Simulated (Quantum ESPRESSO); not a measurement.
# Energy of MnSe against its magnetic moment

MnSe in the cubic space group Fm3̄m, with a = 5.440 Å. The total spin moment was held at a series of values (the cell holds 2 atoms), computed with LDA in Quantum ESPRESSO (a plane-wave cutoff of 544 eV and 8 × 8 × 8 k-points). The second plot shows the slope dE/dM, which is the magnetic field needed to hold each moment (1 meV/μB is 17.3 T). Energies count from the state without a moment.

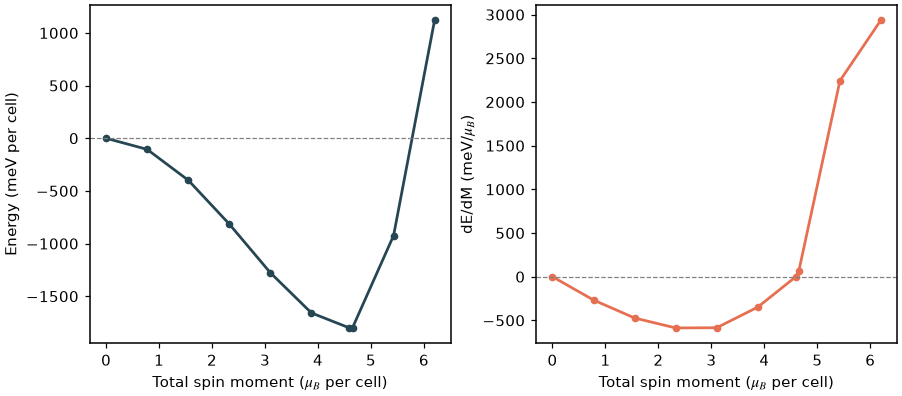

The energy falls as soon as a moment forms, so the state without spin is unstable. A run with a free moment settles at 4.59 μB per cell, where the slope vanishes. The lowest point of the curve is 1800 meV below the state without spin. Holding 6.20 μB would take about 51000 T, far more than any laboratory magnet gives. Only uniform moments are compared here, while the real crystal is an antiferromagnet below about 130 K (arXiv:1410.6562).

Measured cost of this study's runs, whether or not they are used above (Quantum ESPRESSO's pw.x, SCF, LDA, spin-polarised, MnSe, 2 atoms, k-mesh 8×8×8, cutoff 544.2 eV): 10 runs, 8.3 to 10 s each, on 2 MPI ranks of Intel Xeon 6975P-C (Granite Rapids), shared host.

[This study's Quantum ESPRESSO runs used version 7.5.]
